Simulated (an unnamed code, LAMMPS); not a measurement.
## A ladder of settings on liquid Li2CO3 at 1100 K (114 atoms)

Aim: see how far forces, energy, pressure and gap of liquid Li2CO3 at 1100 K (114 atoms) move when the settings change, and what each change costs. A setting counts as converged where the r.m.s. difference of forces stays under 1 % of the r.m.s. force.

Calculated with the unnamed code; Kohn-Sham DFT, PBE, PAW (set soft_2), plane waves.

## Step 1: The starting structure

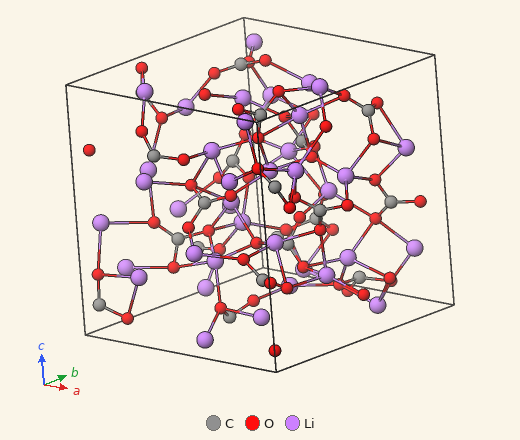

The cell as given, slightly off an axis (carbon grey, oxygen red, lithium purple). Bonds to atoms that aren't drawn are left out. Some periodic images of atoms are drawn too.

The cell holds 114 atoms: 19 C, 57 O and 38 Li. Its edges and angles: a = 10.916 Å, b = 10.916 Å, c = 10.916 Å, α = 90.0°, β = 90.0°, γ = 90.0°. 38 Li+, 19 CO3 2- placed at random, at 1.79 g/cm³; overlaps pushed apart, then 10 ps at 1500 K with harmonic planar carbonate ions with charges +1 on C and -1 on O; Joung-Cheatham ions (J. Phys. Chem. B 112, 9020 (2008)); charges of ions scaled by 0.8. Snapshot after 20 ps at 1100 K and fixed volume.

Before any run, some limits are plain. The starting topology of bonds comes from the classical model, and needn't be the one that DFT or experiment would give. Sampling is at Γ alone, for a cell whose shortest periodic width is 11 Å.

## Step 2: Making the structure

A classical potential makes the cell.

This step: classical MD, harmonic planar carbonate ions with charges +1 on C and -1 on O; Joung-Cheatham ions (J. Phys. Chem. B 112, 9020 (2008)); charges of ions scaled by 0.8 (LAMMPS 22 Jul 2025 - Update 4).

The input, in.lmp:

```
# liquid Li2CO3
units real
atom_style full
boundary p p p
bond_style harmonic
angle_style harmonic
dihedral_style opls
improper_style harmonic
special_bonds lj 0 0 0.5 coul 0 0 0.75
read_data data.lmp
neigh_modify delay 0 every 1 check yes one 4000
comm_modify cutoff 12.0
timestep 0.5
thermo_style custom step time temp pe press density
thermo_modify norm yes
# push overlapping molecules apart
pair_style soft 2.6
pair_coeff * * 0.0
variable a equal ramp(1,60)
fix ad all adapt 1 pair soft a * * v_a
velocity all create 1500 476796 mom yes dist gaussian
fix lim all nve/limit 0.03
fix lan all langevin 1500 1500 50 476797 zero yes
thermo 1000
run 3000 post no
unfix ad
pair_style lj/cut/coul/long 9.0
pair_modify mix arithmetic tail yes
pair_coeff 1 1 0.0860 3.4000   # C
pair_coeff 2 2 0.1553 3.1660   # O
pair_coeff 3 3 0.3367 1.4094   # Li
kspace_style pppm 1.0e-4
thermo 100
minimize 1e-5 1e-3 300 3000
# [... 15 lines left out ...]
compute msd all msd com yes
thermo 5000
fix md all nvt temp 1100 1100 100
run 20000 post no
print "== T1100: mean square displacement over the hold $(c_msd[4]:%.2f) A^2"
unfix md
uncompute msd
write_dump all custom T1100.dump id type xs ys zs modify sort id
```

The run is started by

```bash
$ lmp -in in.lmp -log none -nocite
```

Numbers of over 12 decimals in the logs are rounded to 6 here.

Output:

```text
LAMMPS (22 Jul 2025 - Update 4)
Reading data file ...
  orthogonal box = (0 0 0) to (10.9164 10.9164 10.9164)
  114 atoms
  orthogonal box = (0 0 0) to (10.9164 10.9164 10.9164)
  57 bonds
  57 angles
  19 impropers
   Step          Time           Temp          PotEng         Press         Density
         0   0              1500           0.1630896      20909.353      1.792001
      1000   500            1607.4379      4.2892072      82287.258      1.792001
      2000   1000           1751.4833      5.0341696      125144.12      1.792001
      3000   1500           1531.5363      4.5972841      137094.34      1.792001
PPPM initialization ...
  G vector (1/distance) = 0.31539009
  grid = 8 8 8
  estimated relative force accuracy = 5.6589986e-05
   Step          Time           Temp          PotEng         Press         Density
      3000   1500           1531.5363     -24.797837      184893.12      1.792001
[... 13 lines left out ...]
      2000   1000           1600.4339     -58.31781       8773.5774      1.792001
   Step          Time           Temp          PotEng         Press         Density
      2000   1000           1600.4339     -58.31781       8773.5774      1.792001
[... 5 lines left out ...]
   Step          Time           Temp          PotEng         Press         Density
[... 4 lines left out ...]
   Step          Time           Temp          PotEng         Press         Density
[... 2 lines left out ...]
     25000   24000          1044.9542     -59.402266      3153.1356      1.792001
     30000   29000          1246.269      -59.400558      3653.615       1.792001
     35000   34000          997.29985     -58.987554      14010.603      1.792001
     37000   36000          972.18106     -59.357379      4298.0382      1.792001
== T1100: mean square displacement over the hold 24.15 A^2
```

The input also reads data.lmp (atoms, bonds and types; not printed here).

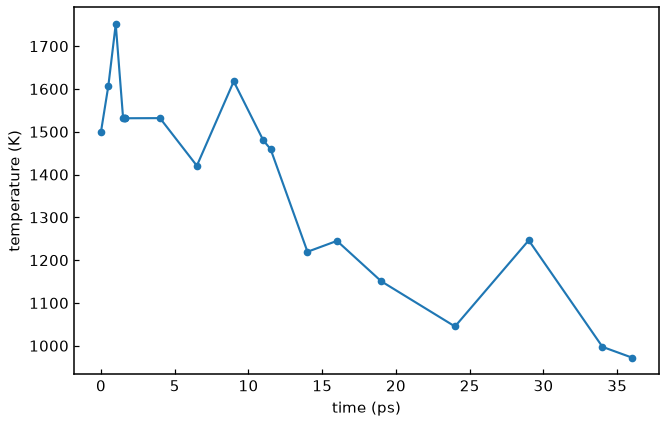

Temperature against time.

## Step 3: Plane-wave single point

This run is the reference for what follows, at a cutoff of 420 eV.

The input, input.yaml:

```yaml
crystal:
  lattice:
    - [10.9164, 0.0, 0.0]
    - [0.0, 10.9164, 0.0]
    - [0.0, 0.0, 10.9164]
  atoms:
    - { symbol: C, position: [0.89497, 0.72218, 0.837] }
    - { symbol: O, position: [0.95071, 0.68244, 0.74195] }
    - { symbol: O, position: [0.85196, 0.81765, 0.83497] }
    - { symbol: O, position: [0.83931, 0.65342, 0.90593] }
    - { symbol: C, position: [0.97156, 0.10052, 0.70965] }
    - { symbol: O, position: [0.97993, 0.1642, 0.61143] }
    - { symbol: O, position: [0.87416, 0.11484, 0.76424] }
    - { symbol: O, position: [0.0635, 0.03486, 0.73938] }
    - { symbol: C, position: [0.23655, 0.72223, 0.92366] }
    - { symbol: O, position: [0.34756, 0.74314, 0.94996] }
    - { symbol: O, position: [0.18821, 0.62255, 0.90726] }
    - { symbol: O, position: [0.18266, 0.82182, 0.89784] }
    - { symbol: C, position: [0.406, 0.89295, 0.28666] }
    - { symbol: O, position: [0.46416, 0.88871, 0.39221] }
    - { symbol: O, position: [0.40669, 0.97822, 0.21885] }
    - { symbol: O, position: [0.3346, 0.79725, 0.25614] }
    - { symbol: C, position: [0.18602, 0.68827, 0.53814] }
    - { symbol: O, position: [0.09903, 0.69634, 0.45679] }
    - { symbol: O, position: [0.19258, 0.76002, 0.62798] }
    - { symbol: O, position: [0.28525, 0.66635, 0.49242] }
    - { symbol: C, position: [0.01002, 0.64162, 0.17766] }
    - { symbol: O, position: [0.12034, 0.64709, 0.1861] }
    - { symbol: O, position: [0.9795, 0.53173, 0.16474] }
    - { symbol: O, position: [0.93253, 0.72992, 0.1706] }
    - { symbol: C, position: [0.08616, 0.0015, 0.13312] }
    - { symbol: O, position: [0.18192, 0.0511, 0.07956] }
    - { symbol: O, position: [0.97689, 0.02612, 0.07632] }
    - { symbol: O, position: [0.07378, 0.01966, 0.24788] }
    - { symbol: C, position: [0.40907, 0.37581, 0.03243] }
    - { symbol: O, position: [0.3882, 0.35575, 0.92383] }
    - { symbol: O, position: [0.45058, 0.28819, 0.09747] }
    - { symbol: O, position: [0.43312, 0.48877, 0.07053] }
    - { symbol: C, position: [0.58156, 0.66928, 0.68187] }
    - { symbol: O, position: [0.54612, 0.76972, 0.62794] }
    - { symbol: O, position: [0.53523, 0.63172, 0.7825] }
    - { symbol: O, position: [0.68153, 0.61258, 0.64926] }
    - { symbol: C, position: [0.43822, 0.25715, 0.5245] }
    - { symbol: O, position: [0.42001, 0.17778, 0.44435] }
    - { symbol: O, position: [0.33596, 0.29722, 0.56969] }
    - { symbol: O, position: [0.54324, 0.29561, 0.55897] }
    - { symbol: C, position: [0.68606, 0.34517, 0.88913] }
    - { symbol: O, position: [0.7019, 0.43858, 0.96094] }
    - { symbol: O, position: [0.67036, 0.24293, 0.93693] }
    - { symbol: O, position: [0.64925, 0.36131, 0.78787] }
    - { symbol: C, position: [0.61851, 0.88642, 0.08417] }
    - { symbol: O, position: [0.52714, 0.91118, 0.01036] }
    - { symbol: O, position: [0.62819, 0.76394, 0.0905] }
    - { symbol: O, position: [0.72962, 0.94347, 0.07159] }
    - { symbol: C, position: [0.88365, 0.42757, 0.51508] }
    - { symbol: O, position: [0.98962, 0.47073, 0.5398] }
    - { symbol: O, position: [0.82433, 0.35519, 0.57786] }
    - { symbol: O, position: [0.84209, 0.46288, 0.42174] }
    - { symbol: C, position: [0.18695, 0.35538, 0.3164] }
    - { symbol: O, position: [0.12689, 0.29363, 0.38995] }
    - { symbol: O, position: [0.20579, 0.29979, 0.22046] }
    - { symbol: O, position: [0.25634, 0.45486, 0.33278] }
    - { symbol: C, position: [0.77815, 0.19386, 0.28369] }
    - { symbol: O, position: [0.80888, 0.29081, 0.2301] }
    - { symbol: O, position: [0.86983, 0.13997, 0.29996] }
    - { symbol: O, position: [0.6865, 0.19166, 0.35283] }
    - { symbol: C, position: [0.05336, 0.35895, 0.88076] }
    - { symbol: O, position: [0.13617, 0.36965, 0.78849] }
    - { symbol: O, position: [0.07832, 0.34121, 0.98733] }
    - { symbol: O, position: [0.95829, 0.41847, 0.86439] }
    - { symbol: C, position: [0.38365, 0.05627, 0.75805] }
    - { symbol: O, position: [0.30833, 0.07849, 0.83902] }
    - { symbol: O, position: [0.48467, 0.11407, 0.74279] }
    - { symbol: O, position: [0.34295, 0.98682, 0.66873] }
    - { symbol: C, position: [0.84645, 0.85666, 0.42756] }
    - { symbol: O, position: [0.94165, 0.91989, 0.42709] }
    - { symbol: O, position: [0.75765, 0.85681, 0.34833] }
    - { symbol: O, position: [0.81931, 0.8065, 0.52522] }
    - { symbol: C, position: [0.59528, 0.53354, 0.30914] }
    - { symbol: O, position: [0.51373, 0.44641, 0.32447] }
    - { symbol: O, position: [0.61661, 0.58792, 0.40463] }
    - { symbol: O, position: [0.65867, 0.54259, 0.22443] }
    - { symbol: Li, position: [0.02059, 0.82692, 0.29863] }
    - { symbol: Li, position: [0.24894, 0.13072, 0.61492] }
    [... 30 atom lines left out ...]
    - { symbol: Li, position: [0.02514, 0.53591, 0.36362] }
    - { symbol: Li, position: [0.69274, 0.36421, 0.37445] }
    - { symbol: Li, position: [0.36018, 0.81988, 0.56853] }
    - { symbol: Li, position: [0.60477, 0.34859, 0.06734] }
    - { symbol: Li, position: [0.10186, 0.30972, 0.59143] }
    - { symbol: Li, position: [0.621, 0.4382, 0.6317] }
kpoints:
  mp_grid: { grid: [1, 1, 1] }
hamiltonian:
  xc: pbe
scf:
  occupations: { method: fermi_dirac, width: 0.025 }
output:
  forces: true
  stress: true
  populations: intrinsic
  dos:
    method: { smearing: { sigma: 0.1 } }
    de: 0.1
    projected: { site_lists: { C: [C], Li: [Li], O: [O] } }
  eigenvalues: true
  write_density: true
  write_potential: true
  volumetric_format: npy
```

The run is started by

```bash
$ dft run input.yaml --threads 4 --pin off --max-ram 8192MiB --backend cpu --events-out ev --progress --plain --runs-dir out
```

Output:

```text
Engine: dft, aarch64-unknown-linux-gnu
Pseudopotentials: kind: paw
Pseudopotential: C, paw, valence charge 4, recommended cutoff 420 eV (normal), C.paw
Pseudopotential: O, paw, valence charge 6, recommended cutoff 420 eV (normal), O.paw
Pseudopotential: Li, paw, valence charge 3, recommended cutoff 420 eV (normal), Li.paw
[... 5 lines on functional and potentials left out ...]
Crystal: 114 atoms, lattice volume = 1300.883 Å³
Basis set: ecut = 420 eV, 25413 PW (Γ), exchange–correlation on 150×150×150 points (8 copies of the dense FFT grid, shifted against one another)
Bands: 380, of which v1, the nominal top of the filled ones, is band 266 counted from 1 (265 counted from 0)
Symmetry: 1 space group operations
Space group: P1 (ITA 1), of the structure as read, at distance tolerance 1.1e-4 Å
k-points: 1
[... 7 lines on functional and potentials left out ...]
Initial density: superposition of atomic densities (neutral atoms: chi_scale 0, normalization atom), corrected by the library's trained network
Initial wavefunctions: pseudopotential atomic-orbital guess
Functional: x = pbe(κ = 0.804, μ = 0.219515), c = pbe(β = 0.066725)
SCF iter   1: F=—  HF=-44929.219151 eV  |F-HF|=—  |Δ(HF+E_count)|=         —  Δρ=3.89e-3  dr2=3.17e-1  ethr=1.77e-3  ⟨swp⟩=6.0  Hψ=1615  notcnv=0  defer=50
preconditioner: auto → Resta (q_TF=auto, 2.351 Å⁻¹)  ε∞=2.9  [insulator: Δε(μ)=1.928 eV  Ē_g=15.993 eV  σ=0.025 eV  W_gap=1.00  n_scr=256 (ndim 8)  ℏωp=21.8 eV  f_vac=0.163  D(μ)=0.00/eV (n_scr^D=0)  ε∞_Penn≈2.9]
SCF iter   2: F=—  HF=-44929.159272 eV  |F-HF|=—  |Δ(HF+E_count)|=   5.99e-2  Δρ=1.91e-3  dr2=7.07e-2  ethr=5.97e-5  ⟨swp⟩=2.0  Hψ=543  notcnv=0  defer=110
SCF iter   3: F=—  HF=-44929.156692 eV  |F-HF|=—  |Δ(HF+E_count)|=   2.58e-3  Δρ=9.70e-4  dr2=2.31e-2  ethr=1.33e-5  ⟨swp⟩=2.0  Hψ=484  notcnv=0  defer=110
SCF iter   4: F=—  HF=-44929.154427 eV  |F-HF|=—  |Δ(HF+E_count)|=   2.26e-3  Δρ=4.88e-4  dr2=3.83e-3  ethr=4.34e-6  ⟨swp⟩=2.0  Hψ=476  notcnv=0  defer=110
SCF iter   5: F=—  HF=-44929.154224 eV  |F-HF|=—  |Δ(HF+E_count)|=   2.03e-4  Δρ=2.31e-4  dr2=6.26e-4  ethr=7.20e-7  ⟨swp⟩=2.0  Hψ=639  notcnv=0  defer=109
SCF iter   6: F=—  HF=-44929.154362 eV  |F-HF|=—  |Δ(HF+E_count)|=   1.37e-4  Δρ=9.50e-5  dr2=1.05e-4  ethr=1.18e-7  ⟨swp⟩=2.0  Hψ=492  notcnv=0  defer=109
SCF iter   7: F=—  HF=-44929.154446 eV  |F-HF|=—  |Δ(HF+E_count)|=   8.45e-5  Δρ=4.16e-5  dr2=2.15e-5  ethr=1.97e-8  ⟨swp⟩=2.0  Hψ=491  notcnv=0  defer=109
SCF iter   8: F=—  HF=-44929.152217 eV  |F-HF|=—  |Δ(HF+E_count)|=   2.23e-3  Δρ=1.32e-5  dr2=2.52e-6  ethr=4.05e-9  ⟨swp⟩=2.0  Hψ=537  notcnv=0  defer=109
SCF iter   9: F=—  HF=-44929.152220 eV  |F-HF|=—  |Δ(HF+E_count)|=   3.09e-6  Δρ=7.56e-6  dr2=6.97e-7  ethr=4.74e-10  ⟨swp⟩=2.0  Hψ=492  notcnv=0  defer=109
SCF iter  10: F=—  HF=-44929.152221 eV  |F-HF|=—  |Δ(HF+E_count)|=   3.25e-7  Δρ=3.25e-6  dr2=1.33e-7  ethr=1.31e-10  ⟨swp⟩=2.0  Hψ=493  notcnv=0  defer=109
SCF iter  11: F=-44929.152221 eV  HF=-44929.152221 eV  |F-HF|=1.71e-8  |Δ(HF+E_count)|=   5.64e-8  Δρ=9.46e-7  dr2=1.42e-8  ethr=1.88e-11  ⟨swp⟩=19.0  Hψ=3032  notcnv=0
SCF 1 converged in 11 iterations: F = -44929.152221 eV  dr2 = 1.42e-8
  greatest PAW one-centre occupation: 1.000 electrons in one spin orbital (limit 2), on the Li atom at site 111 (counted from 0), in its partial waves of l = 0
SCF converged after 11 iterations
Free energy (F): -44929.152221 eV
Harris-Foulkes:  -44929.152221 eV  (|F-HF|=1.71e-8)
Internal energy: -44929.152221 eV  (E = F + TS)
E sigma→0 (E₀):  -44929.152221 eV
Fermi energy:    3.587565 eV
--- Per-component energies (eV) ---
  E_band       = -5933.456654
  E_kinetic    = 12682.438949
  E_local      = -39785.968068  (includes V_loc(G=0)·N_el)
  E_nonlocal   = 2027.243084
  E_hartree    = 14434.226558
  E_xc         = -5535.039305
  E_vxc        = -7030.760089  (∫ρ·V_xc dr)
  E_paw        = -11735.454953  (= ΣΔE_a)
  E_vpaw       = -2695.002447  (= ΣTr[D̂ρ^β])
  E_aug_tail   = 0.143416  (compensation charges beyond the density's cutoff)
  E_ewald      = -17016.741902
  E_smearing   = -0.000000  (= −TS)
  E_closure    = 0.000000  (closes the sum)
  Σ components = -44929.152221   (vs F -44929.152221, Δ=0.00e0)
--- Forces (eV/Å), atoms counted from 1 ---
  atom   1  C      1.29650001    -6.28716794    -4.71509429
  atom   2  O      2.70241999    -1.33004725    -1.25785278
  atom   3  O     -2.64001610    14.60935664    -0.09414716
  atom   4  O     -1.61293748    -6.60449522     5.98145459
  atom   5  C      3.40756402    -0.42242616    -2.41502534
  atom   6  O      1.70840988     1.15395523    -2.43460234
  atom   7  O     -4.22286253    -0.09664520     3.73724245
  atom   8  O      0.13121871    -1.31650002     1.21367780
  atom   9  C      0.04122354     2.91009457    -1.50149772
  atom  10  O      3.73375344    -1.34005663     1.69528541
  atom  11  O     -0.90651850    -3.85815691     0.48404899
  atom  12  O     -2.56805647     2.07761709    -0.15259533
  atom  13  C     -0.81173524    -7.11220177     5.32330568
  atom  14  O      0.12391137     0.54307569    -0.66793714
[...]
atom 113  Li    -0.15122809     1.20924914    -0.28820670
  atom 114  Li     0.97233981    -0.07793407    -0.41528050
  max |Σ_I F_I| component: 1.04e-4 eV/Å
--- Stress (GPa, compression-positive) ---
        6.395628      -2.389941      -0.938572
       -2.389942       6.671489      -2.128525
       -0.938571      -2.128529      10.469466
  P = ⅓ Tr σ = 7.8455 GPa (78.455 kbar)
--- Band table (eV) ---
  k-point 0: bands = ["-44.5557", "-43.8710", "-43.6746", "-43.6468", [... 364 levels ...], "13.0722", "13.1178", "13.1772", "13.2140", "13.2972", "13.3149", "13.3508", "13.3908", "13.4790", "13.5579", "13.5947", "13.6282"]
--- intrinsic populations: 114 sites ---
  site symbol       q [e]
     0      C      3.3567
     1      O      6.7644
     2      O      6.6331
[...]
113     Li      2.2326
  spilling = -0.000000 (of n_electrons = 532.000000)
```

The job ended after 44 s (4 threads of Arm Neoverse N1, shared host; peak memory 1.6 GiB; 2.7 min of CPU time).

The run gave:

| Property | Result |
| --- | --- |
| free energy | -44929.1522 eV |
| free energy per atom | -394.1154 eV/atom |
| SCF cycles | 11 |
| pressure | 7.846 GPa |
| r.m.s. force component | 2.592 eV/Å |
| longest force | 14.85 eV/Å |
| Fermi energy | 3.588 eV |
| gap (highest filled to lowest empty level) | 1.21 eV |

The r.m.s. force component of 2.6 eV/Å and the pressure of 7.8 GPa set the scale for the differences below.

## Step 4: Support functions low

The cell is solved in localised support functions.

This step: Kohn-Sham DFT, PBE, PAW (set soft_2), localised support functions (low) (unnamed code).

input.yaml, the sections that differ from step 3:

```yaml
scf:
  occupations: { method: fermi_dirac, width: 0.025 }
  eigensolver: { kind: { support_functions: { accuracy: low } } }
  max_iter: 150
output:
  forces: true
  stress: true
  populations: true
  dos:
    method: { smearing: { sigma: 0.1 } }
    de: 0.1
    projected: { site_lists: { C: [C], Li: [Li], O: [O] } }
  eigenvalues: true
# crystal, kpoints, hamiltonian: as in step 3
```

Output:

```text
Warning: scf.eigensolver.kind.support_functions: disabling space-group detection — the functions' gradient is summed over unrotated k-points, so no spatial operation reduces the k-mesh or symmetrises the density; time reversal is kept, so that k and −k are solved as one point where they differ and the mesh holds both, and exact exchange and, on two spinor components, a DFT+U term hold to it where the run has them: [...]
settings of this run that can trade accuracy for cost: scf.eigensolver.kind.support_functions; scf.eigensolver.kind.support_functions.accuracy: low [...]
[...]
Crystal: 114 atoms, lattice volume = 1300.883 Å³
Basis set: ecut = 420 eV, 25413 PW (Γ), exchange–correlation on 150×150×150 points (8 copies of the dense FFT grid, shifted against one another)
Bands: 320, of which v1, the nominal top of the filled ones, is band 266 counted from 1 (265 counted from 0)
Symmetry: 1 space group operations
k-points: 1
[...]
SCF iter   1: F=—  HF=-44924.064235 eV  |F-HF|=—  |Δ(HF+E_count)|=         —  Δρ=9.67e-2  dr2=1.06e2  ethr=1.00e-1
[...]
SCF iter  12: F=—  HF=-44929.698624 eV  |F-HF|=—  |Δ(HF+E_count)|=   1.61e-3  Δρ=4.43e-5  dr2=5.18e-5  ethr=3.37e-8  κ⁻¹=1.4e-4(r=7)
SCF iter  13: F=-44929.701118 eV  HF=-44929.701118 eV  |F-HF|=4.08e-7  |Δ(HF+E_count)|=   2.49e-3  Δρ=1.85e-5  dr2=1.16e-5  ethr=9.73e-9
SCF 1 converged in 13 iterations: F = -44929.715625 eV  dr2 = 1.16e-5
[...]
output.dos: on the support functions the solved levels are converged up to 5.178 eV from the Fermi level, so that the curves end at 4.559 eV, below the run's highest bands: a larger scf.n_extra_bands or scf.max_iter (beside forces or a stress its default or more) can extend them
SCF converged after 13 iterations
Stability not checked: this state was not tested for a lower state beside it, because the mixer in use, unlike msr1, does not test its closes by its own steps (another_mixer; see scf.mixing.algorithm and scf.lower_state_search)
Free energy (F): -44929.715625 eV
[...]
Internal energy: -44929.715625 eV  (E = F + TS)
E sigma→0 (E₀):  -44929.715625 eV
Fermi energy:    3.587287 eV
[...]
Σ components = -44929.715625   (vs F -44929.715625, Δ=0.00e0)
--- Forces (eV/Å), atoms counted from 1 ---
  atom   1  C      1.28180573    -6.27134847    -4.71400072
  atom   2  O      2.69654633    -1.32739090    -1.24927582
  atom   3  O     -2.62736108    14.57917385    -0.09348434
  atom   4  O     -1.60598589    -6.59522263     5.97133410
[...]
atom 114  Li     0.97235433    -0.07729514    -0.41488849
  max |Σ_I F_I| component: 3.91e-3 eV/Å
--- Stress (GPa, compression-positive) ---
        6.366451      -2.390136      -0.935131
       -2.390135       6.641813      -2.125640
       -0.935129      -2.125652      10.429401
  P = ⅓ Tr σ = 7.8126 GPa (78.126 kbar)
--- Band table (eV) ---
[...]
--- Löwdin populations: 114 sites ---
  site symbol       q [e]
     0      C      3.3125
     1      O      6.6786
     2      O      6.5397
[...]
113     Li      2.2303
  spilling = 0.010345 (of n_electrons = 532.000000)
[...]
```

Run time: 4.8 min. Hardware: 4 threads; peak memory 3 GiB.

The program notes that the band table was not solved further than the SCF left it and it switched symmetry off.

Keys that differ from the reference: support_functions.accuracy = "low" and scf.max_iter = 150.

Forces differ from the reference by 6.3 meV/Å r.m.s., 0.24 % of their size, well within a tolerance of 1 %; the energy by -4.9 meV/atom and the pressure by -0.033 GPa. It took 4.8 min and 13 cycles; the reference's time can't be set against it, since the two runs asked for unlike analyses.

[end of part 1 of 3]

[Logs are printed without paths, hosts, clocks, repeated set-up lines and the standing remarks that a program may print on its own settings, such as how far it seeks lower states.]

[Hosts, paths, dates, database ids (printed as entryN), source tags and the programs' standing remarks are cut or masked in the printed files.]
